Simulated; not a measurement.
# Zn: a two-dimensional strain map

The task, for Zn: strain the cell in the xy plane and along z independently.

Computed with an electronic-structure code (DFT PBEsol, scalar-relativistic, plane waves, PAW, unless a step's input says otherwise).

## 1. Starting point

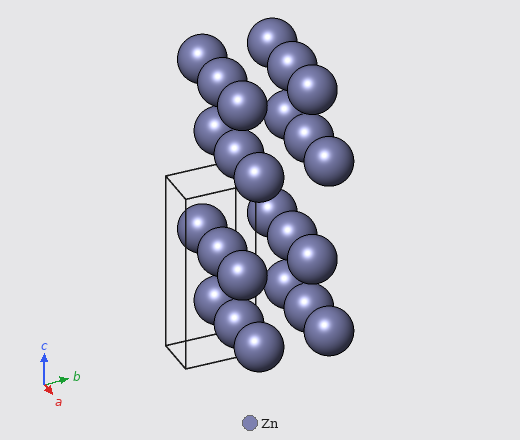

Start, viewed slightly off an axis; zinc blue. 3×2×2 cells are drawn.

Structure file:

```cif
data_structure
_symmetry_space_group_name_H-M 'P 1'
_symmetry_Int_Tables_number 1
_cell_length_a 2.6648
_cell_length_b 2.6648
_cell_length_c 4.9467
_cell_angle_alpha 90.000
_cell_angle_beta 90.000
_cell_angle_gamma 120.000
_cell_volume 30.42
loop_
_atom_site_label
_atom_site_type_symbol
_atom_site_fract_x
_atom_site_fract_y
_atom_site_fract_z
_atom_site_occupancy
Zn1 Zn 0.33333 0.66667 0.25000 1
Zn2 Zn 0.66667 0.33333 0.75000 1
```

The structure comes from the Crystallography Open Database.

## 2. Probe: one point at the start

input.yaml

```yaml
crystal:
  lattice:
    - [2.6647980532, 0.0, 0.0]
    - [-1.3323990266, 2.30778281, 0.0]
    - [0.0, 0.0, 4.9467]
  atoms:
    - { symbol: Zn, position: [0.3333333333, 0.6666666667, 0.25] }
    - { symbol: Zn, position: [0.6666666667, 0.3333333333, 0.75] }
basis:
  ecutwfc: 420
kpoints:
  mp_grid: { grid: [6, 6, 4] }
hamiltonian:
  xc: pbesol
scf:
  occupations: { method: gaussian, width: 0.1 }
output:
  forces: true
  stress: true
  eigenvalues: true
```

Command:

```
dft run input.yaml --threads 1 --pin off --max-ram 2560MiB --backend cpu --events-out ev --progress --plain --runs-dir out
```

The program printed (excerpt; [...] marks lines left out):

```text
[...]
SCF converged after 6 iterations
Free energy (F): -6561.720172 eV
[...]
E sigma→0 (E₀):  -6561.717964 eV
Entropy (-TS):   -0.004416 eV (-2.208 meV/atom)
Fermi energy:    11.134626 eV
[...]
--- Forces (eV/Å), atoms counted from 1 ---
  atom   1  Zn     0.00000000     0.00000000     0.00000000
  atom   2  Zn     0.00000000    -0.00000000     0.00000000
[...]
--- Stress (GPa, compression-positive) ---
       -4.981882      -0.000000       0.000000
        0.000000      -4.981882       0.000000
        0.000000       0.000000      -1.770152
  P = ⅓ Tr σ = -3.9113 GPa (-39.113 kbar)
--- Band table (eV; the first three rows and the last of 21) ---
  k-point 0: bands = ["0.4555", "2.3110", "3.0287", "3.2543", "3.2543", "3.3048", "3.3048", "3.6424", "3.6424", "3.8526", "3.8526", "7.2216", "7.8486", "24.3886", "27.9503", "28.1856"]
[...]
```

Wall time 0.83 s (1 thread of Arm Neoverse V1, shared host); peak memory 0.26 GiB.

No relaxation comes first: the listed cell is the starting point.

## 3. The reference: the undisturbed cell on the scan's mesh

input.yaml, as its differences from that of step 2:

```diff
@@ -11,3 +11,3 @@
 kpoints:
-  mp_grid: { grid: [6, 6, 4] }
+  mp_grid: { grid: [24, 24, 10] }
 hamiltonian:
@@ -15,3 +15,3 @@
 scf:
-  occupations: { method: gaussian, width: 0.1 }
+  occupations: { method: gaussian, width: 0.15 }
 output:
@@ -20 +20,5 @@
   eigenvalues: true
+  write_density: true
+  write_potential: true
+  elf: true
+  volumetric_format: npy
```

Command:

```
dft run input.yaml --threads 1 --pin off --max-ram 2560MiB --backend cpu --events-out ev --progress --plain --runs-dir out
```

The program printed:

```text
Warning: RAYON_NUM_THREADS=1 ignored (pool sized by the plan → 1); use --threads N
Engine: dft, aarch64-unknown-linux-gnu
Pseudopotentials: kind: paw
Pseudopotential: Zn, paw, valence charge 12, recommended cutoff 420 eV (normal), Zn.paw
Functional definition: PBEsol
  exchange = pbesol_x
  correlation = pbesol_c
Crystal: 2 atoms, lattice volume = 30.421 Å³
Basis set: ecut = 420 eV, 611 PW (Γ), exchange–correlation on 36×36×72 points (8 copies of the dense FFT grid, shifted against one another)
Bands: 16, of which v1, the nominal top of the filled ones, is band 12 counted from 1 (11 counted from 0)
Symmetry: 24 space group operations
Space group: P63/mmc (ITA 194), of the structure as read, at distance tolerance 3.1e-5 Å
k-points: 366 of 5760
Non-local potential: Zn, projectors of the file, l = 0: 2, l = 1: 2, l = 2: 3, l = 3: 1
PAW form: soft (Blöchl's): semilocal exchange-correlation on the pseudo side does not see the compensation charge
PAW frozen core: Zn, regenerated for the run's functional, and the local potential with it (the file was generated under x = pbe(κ = 0.804, μ = 0.2195149727645171), c = pbe(β = 0.06672455060314922))
PAW one-centre angular grid: Zn, 590 points (default); XC on 64 Gauss nodes
Initial density: superposition of atomic densities (neutral atoms: chi_scale 0, normalization atom), corrected by the library's trained network
Initial wavefunctions: pseudopotential atomic-orbital guess
Functional: x = pbesol(κ = 0.804, μ = 0.12345679012345678), c = pbesol(β = 0.046)
SCF iter   1: F=—  HF=-6561.777404 eV  |F-HF|=—  |Δ(HF+E_count)|=         —  Δρ=4.83e-3  dr2=3.90e-3  ethr=1.77e-3  ⟨swp⟩=4.9  Hψ=28613  notcnv=0
preconditioner: auto → none  [metal: Δε(μ)=0.018 eV  Ē_g=12.989 eV  σ=0.150 eV  W_gap=0.07  n_scr=4 (ndim 8)  ℏωp=33.0 eV  f_vac=0.000  D(μ)=0.34/eV (n_scr^D=2)  sad-step TF]
SCF iter   2: F=—  HF=-6561.776447 eV  |F-HF|=—  |Δ(HF+E_count)|=   9.57e-4  Δρ=6.67e-4  dr2=8.25e-5  ethr=1.63e-5  ⟨swp⟩=2.0  Hψ=12870  notcnv=0
SCF iter   3: F=—  HF=-6561.776208 eV  |F-HF|=—  |Δ(HF+E_count)|=   2.39e-4  Δρ=5.25e-4  dr2=5.83e-5  ethr=3.44e-7  ⟨swp⟩=2.0  Hψ=10263  notcnv=0
SCF iter   4: F=—  HF=-6561.776186 eV  |F-HF|=—  |Δ(HF+E_count)|=   2.17e-5  Δρ=7.27e-5  dr2=4.86e-7  ethr=2.43e-7  ⟨swp⟩=2.7  Hψ=10723  notcnv=0
iter 5 did not close the SCF: its close was put off for the readings that it lacked (scf_convergence_deferred on its scf_iter line)
SCF iter   5: F=-6561.776187 eV  HF=-6561.776187 eV  |F-HF|=9.36e-9  |Δ(HF+E_count)|=   9.55e-7  Δρ=1.06e-5  dr2=1.44e-8  ethr=2.03e-9  ⟨swp⟩=2.0  Hψ=10280  notcnv=0
SCF iter   6: F=-6561.776187 eV  HF=-6561.776187 eV  |F-HF|=3.42e-9  |Δ(HF+E_count)|=   1.88e-8  Δρ=5.37e-6  dr2=4.41e-9  ethr=5.99e-11  ⟨swp⟩=5.7  Hψ=36493  notcnv=0
SCF 1 converged in 6 iterations: F = -6561.776187 eV  dr2 = 4.41e-9
SCF converged after 6 iterations
Free energy (F): -6561.776187 eV
Harris-Foulkes:  -6561.776187 eV  (|F-HF|=3.42e-9)
Internal energy: -6561.772366 eV  (E = F + TS)
E sigma→0 (E₀):  -6561.774277 eV
Entropy (-TS):   -0.003821 eV (-1.910 meV/atom)
Fermi energy:    10.875846 eV
--- Per-component energies (eV) ---
  E_band       = 93.681367
  E_kinetic    = 262.144460
  E_local      = -3076.820102  (includes V_loc(G=0)·N_el)
  E_nonlocal   = 1223.620206
  E_hartree    = 1286.570830
  E_xc         = -272.417198
  E_vxc        = -106.307439  (∫ρ·V_xc dr)
  E_paw        = -3575.703286  (= ΣΔE_a)
  E_vpaw       = -782.101366  (= ΣTr[D̂ρ^β])
  E_aug_tail   = -0.000729  (compensation charges beyond the density's cutoff)
  E_ewald      = -2410.761257
  E_core_change = 1.594710  (= ΣΔE_core)
  E_smearing   = -0.003821  (= −TS)
  E_closure    = -0.000000  (closes the sum)
  Σ components = -6561.776187   (vs F -6561.776187, Δ=0.00e0)
--- Forces (eV/Å), atoms counted from 1 ---
  atom   1  Zn     0.00000000     0.00000000     0.00000000
  atom   2  Zn     0.00000000    -0.00000000     0.00000000
  max |Σ_I F_I| component: 0.00e0 eV/Å
--- Stress (GPa, compression-positive) ---
       -6.419041       0.000000       0.000000
        0.000000      -6.419041       0.000000
        0.000000       0.000000      -3.326214
  P = ⅓ Tr σ = -5.3881 GPa (-53.881 kbar)
--- Band table (eV; the first three rows and the last of 366) ---
  k-point 0: bands = ["0.4536", "2.2956", "3.0058", "3.2371", "3.2371", "3.2876", "3.2876", "3.6184", "3.6184", "3.8281", "3.8281", "7.2162", "7.8400", "24.3844", "27.9462", "28.1815"]
  k-point 1: bands = ["0.5143", "2.2891", "3.0067", "3.2363", "3.2363", "3.2848", "3.2848", "3.6256", "3.6256", "3.8246", "3.8246", "6.2774", "8.9111", "23.2697", "28.2415", "28.2415"]
  k-point 2: bands = ["0.6934", "2.2634", "3.0128", "3.2347", "3.2347", "3.2770", "3.2770", "3.6458", "3.6458", "3.8139", "3.8139", "5.2292", "10.3618", "21.3278", "28.4198", "28.4198"]
  k-point 365: bands = ["2.9726", "2.9726", "3.0861", "3.0861", "3.2641", "3.2641", "3.4446", "3.4446", "3.8194", "3.8194", "11.8051", "11.8051", "12.6681", "12.6681", "12.9870", "12.9870"]
```

It took 12 s on 1 thread of Arm Neoverse V1, shared host; peak memory 0.42 GiB.

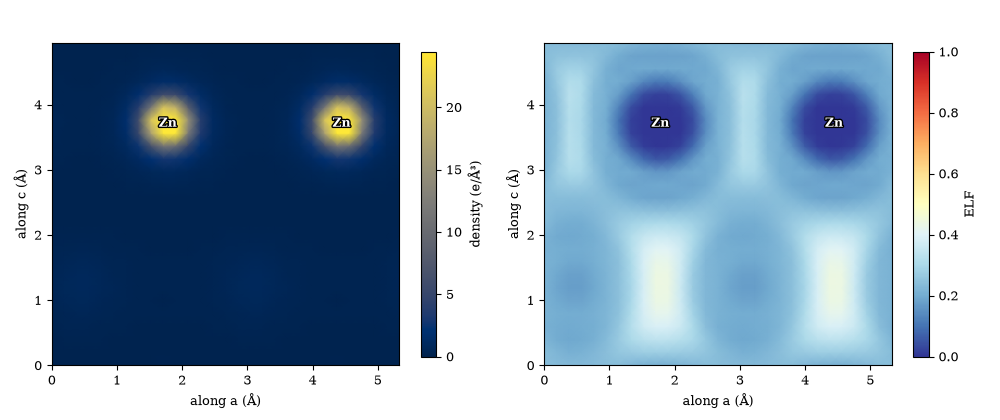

Density (left) and ELF (right) in a lattice plane of the grid's cell (edges 2.66 and 4.95 Å, at 0.333 of the third edge), which holds Zn. Only atoms in the plane are labelled; the density scale stops at 24.46 e/Å³. Both are smooth fields of the valence electrons: close to the nuclei they are not physical.

Reference values: F = -6561.7762 eV; pressure -5.39 GPa; largest force 0.000 eV/Å; gap on the mesh none (metal).

## 4. Next: a two-dimensional strain map

The cell is strained by p along both x and y and by q along z, with fractional coordinates fixed.

## 5. Point p = -0.080, q = -0.080

input.yaml, as its differences from that of step 3:

```diff
@@ -2,5 +2,5 @@
   lattice:
-    - [2.6647980532, 0.0, 0.0]
-    - [-1.3323990266, 2.30778281, 0.0]
-    - [0.0, 0.0, 4.9467]
+    - [2.4516142089, 0.0, 0.0]
+    - [-1.2258071045, 2.1231601852, 0.0]
+    - [0.0, 0.0, 4.550964]
   atoms:
@@ -20,5 +20 @@
   eigenvalues: true
-  write_density: true
-  write_potential: true
-  elf: true
-  volumetric_format: npy
```

Command:

```
dft run input.yaml --threads 1 --pin off --max-ram 2560MiB --backend cpu --events-out ev --progress --plain --runs-dir out
```

The program printed (excerpt; [...] marks lines left out):

```text
Warning: RAYON_NUM_THREADS=1 ignored (pool sized by the plan → 1); use --threads N
[...]
[... 3 set-up lines as earlier in the session ...]
[...]
Crystal: 2 atoms, lattice volume = 23.689 Å³
Basis set: ecut = 420 eV, 465 PW (Γ), exchange–correlation on 36×36×64 points (8 copies of the dense FFT grid, shifted against one another)
[...]
  atom   2  Zn     0.00000000    -0.00000000     0.00000000
[...]
--- Stress (GPa, compression-positive) ---
       29.725859      -0.000000      -0.000000
       -0.000000      29.725859      -0.000000
       -0.000000      -0.000000      19.992976
  P = ⅓ Tr σ = 26.4816 GPa (264.816 kbar)
--- Band table (eV; the first three rows and the last of 366) ---
  k-point 0: bands = ["2.5084", "5.1736", "6.3438", "6.7067", "6.7067", "6.7901", "6.7901", "7.3158", "7.3158", "7.6464", "7.6464", "10.0756", "12.3843", "30.9122", "34.8591", "35.9263"]
[...]
```

It took 7.8 s on 1 thread of Arm Neoverse V1, shared host; peak memory 0.39 GiB.

## 6. p = -0.080, q = 0.000

input.yaml, as its differences from that of step 5:

```diff
@@ -4,3 +4,3 @@
     - [-1.2258071045, 2.1231601852, 0.0]
-    - [0.0, 0.0, 4.550964]
+    - [0.0, 0.0, 4.9467]
   atoms:
```

Command:

```
dft run input.yaml --threads 1 --pin off --max-ram 2560MiB --backend cpu --events-out ev --progress --plain --runs-dir out
```

The program printed (excerpt; [...] marks lines left out):

```text
[...]
SCF converged after 6 iterations
Free energy (F): -6561.638340 eV
[...]
E sigma→0 (E₀):  -6561.636014 eV
Entropy (-TS):   -0.004651 eV (-2.326 meV/atom)
Fermi energy:    13.398397 eV
[...]
--- Forces (eV/Å), atoms counted from 1 ---
  atom   1  Zn     0.00000000     0.00000000     0.00000000
  atom   2  Zn    -0.00000000    -0.00000000     0.00000000
[...]
--- Stress (GPa, compression-positive) ---
       21.190293      -0.000000       0.000000
       -0.000000      21.190293       0.000000
        0.000000       0.000000       4.951845
  P = ⅓ Tr σ = 15.7775 GPa (157.775 kbar)
--- Band table (eV; the first three rows and the last of 366) ---
  k-point 0: bands = ["1.7153", "3.8616", "4.9462", "5.3860", "5.3860", "5.4320", "5.4320", "6.0586", "6.0586", "6.2435", "6.2435", "8.6346", "9.7395", "25.6521", "30.0179", "34.8466"]
[...]
```

Run time: 8.3 s. Hardware: 1 thread of Arm Neoverse V1, shared host; peak memory 0.4 GiB.

## 7. Point p = -0.080, q = 0.080

input.yaml, as its differences from that of step 6:

```diff
@@ -4,3 +4,3 @@
     - [-1.2258071045, 2.1231601852, 0.0]
-    - [0.0, 0.0, 4.9467]
+    - [0.0, 0.0, 5.342436]
   atoms:
```

Command:

```
dft run input.yaml --threads 1 --pin off --max-ram 2560MiB --backend cpu --events-out ev --progress --plain --runs-dir out
```

The program printed (excerpt; [...] marks lines left out):

```text
[...]
SCF converged after 6 iterations
Free energy (F): -6561.665089 eV
[...]
E sigma→0 (E₀):  -6561.662874 eV
Entropy (-TS):   -0.004430 eV (-2.215 meV/atom)
Fermi energy:    12.053685 eV
[...]
--- Forces (eV/Å), atoms counted from 1 ---
  atom   1  Zn     0.00000000     0.00000000     0.00000000
  atom   2  Zn     0.00000000    -0.00000000     0.00000000
[...]
--- Stress (GPa, compression-positive) ---
       14.935803       0.000000       0.000000
        0.000000      14.935803       0.000000
        0.000000       0.000000      -0.738779
  P = ⅓ Tr σ = 9.7109 GPa (97.109 kbar)
--- Band table (eV; the first three rows and the last of 366) ---
  k-point 0: bands = ["0.9986", "2.6654", "3.7816", "4.2120", "4.2120", "4.2370", "4.2370", "4.9253", "4.9253", "5.0269", "5.0269", "7.5278", "7.5996", "21.4633", "25.9213", "33.9785"]
[...]
```

Wall time 8.5 s (1 thread of Arm Neoverse V1, shared host); peak memory 0.4 GiB.

## 8. Point p = 0.000, q = -0.080

input.yaml, as its differences from that of step 7:

```diff
@@ -2,5 +2,5 @@
   lattice:
-    - [2.4516142089, 0.0, 0.0]
-    - [-1.2258071045, 2.1231601852, 0.0]
-    - [0.0, 0.0, 5.342436]
+    - [2.6647980532, 0.0, 0.0]
+    - [-1.3323990266, 2.30778281, 0.0]
+    - [0.0, 0.0, 4.550964]
   atoms:
```

Command:

```
dft run input.yaml --threads 1 --pin off --max-ram 2560MiB --backend cpu --events-out ev --progress --plain --runs-dir out
```

The program printed (excerpt; [...] marks lines left out):

```text
Warning: RAYON_NUM_THREADS=1 ignored (pool sized by the plan → 1); use --threads N
[...]
[... 3 set-up lines as earlier in the session ...]
[...]
Crystal: 2 atoms, lattice volume = 27.987 Å³
Basis set: ecut = 420 eV, 549 PW (Γ), exchange–correlation on 36×36×64 points (8 copies of the dense FFT grid, shifted against one another)
[...]
  atom   2  Zn     0.00000000    -0.00000000     0.00000000
[...]
--- Stress (GPa, compression-positive) ---
       -0.596422       0.000000       0.000000
        0.000000      -0.596422       0.000000
        0.000000       0.000000       0.608830
  P = ⅓ Tr σ = -0.1947 GPa (-1.947 kbar)
--- Band table (eV; the first three rows and the last of 366) ---
  k-point 0: bands = ["1.0842", "3.3656", "4.2187", "4.3513", "4.3513", "4.4379", "4.4379", "4.6699", "4.6699", "5.0264", "5.0264", "8.5516", "10.2701", "28.8242", "28.8242", "29.5389"]
[...]
```

Run time: 8.4 s. Hardware: 1 thread of Arm Neoverse V1, shared host; peak memory 0.4 GiB.

## 9. Point p = 0.000, q = 0.080

input.yaml, as its differences from that of step 8:

```diff
@@ -4,3 +4,3 @@
     - [-1.3323990266, 2.30778281, 0.0]
-    - [0.0, 0.0, 4.550964]
+    - [0.0, 0.0, 5.342436]
   atoms:
@@ -20 +20,5 @@
   eigenvalues: true
+  write_density: true
+  write_potential: true
+  elf: true
+  volumetric_format: npy
```

Command:

```
dft run input.yaml --threads 1 --pin off --max-ram 2560MiB --backend cpu --events-out ev --progress --plain --runs-dir out
```

The program printed (excerpt; [...] marks lines left out):

```text
Warning: RAYON_NUM_THREADS=1 ignored (pool sized by the plan → 1); use --threads N
[...]
[... 3 set-up lines as earlier in the session ...]
[...]
Crystal: 2 atoms, lattice volume = 32.855 Å³
Basis set: ecut = 420 eV, 647 PW (Γ), exchange–correlation on 36×36×72 points (8 copies of the dense FFT grid, shifted against one another)
[...]
  atom   2  Zn    -0.00000000    -0.00000000     0.00000000
[...]
--- Stress (GPa, compression-positive) ---
       -8.258092       0.000000       0.000000
        0.000000      -8.258092       0.000000
        0.000000       0.000000      -7.063065
  P = ⅓ Tr σ = -7.8597 GPa (-78.597 kbar)
--- Band table (eV; the first three rows and the last of 366) ---
  k-point 0: bands = ["-0.1083", "1.3196", "1.9873", "2.2519", "2.2519", "2.2807", "2.2807", "2.6685", "2.6685", "2.7897", "2.7897", "5.8760", "6.1948", "20.3127", "24.0986", "27.6193"]
[...]
```

It took 13 s on 1 thread of Arm Neoverse V1, shared host; peak memory 0.43 GiB.

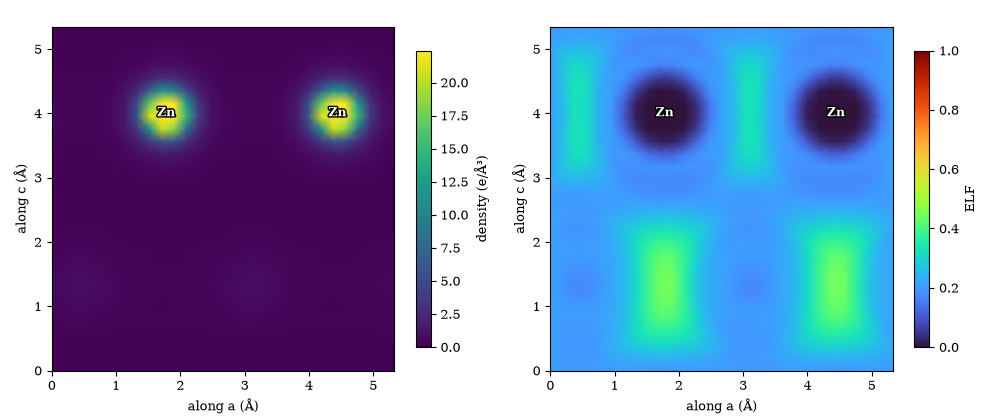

Density (left) and ELF (right) in a lattice plane of the grid's cell (edges 2.66 and 5.34 Å, at 0.333 of the third edge), which holds Zn. Only atoms in the plane are labelled; the density scale stops at 22.42 e/Å³. Both are smooth fields of the valence electrons: close to the nuclei they are not physical.

(Continued in part 2 of 3.)
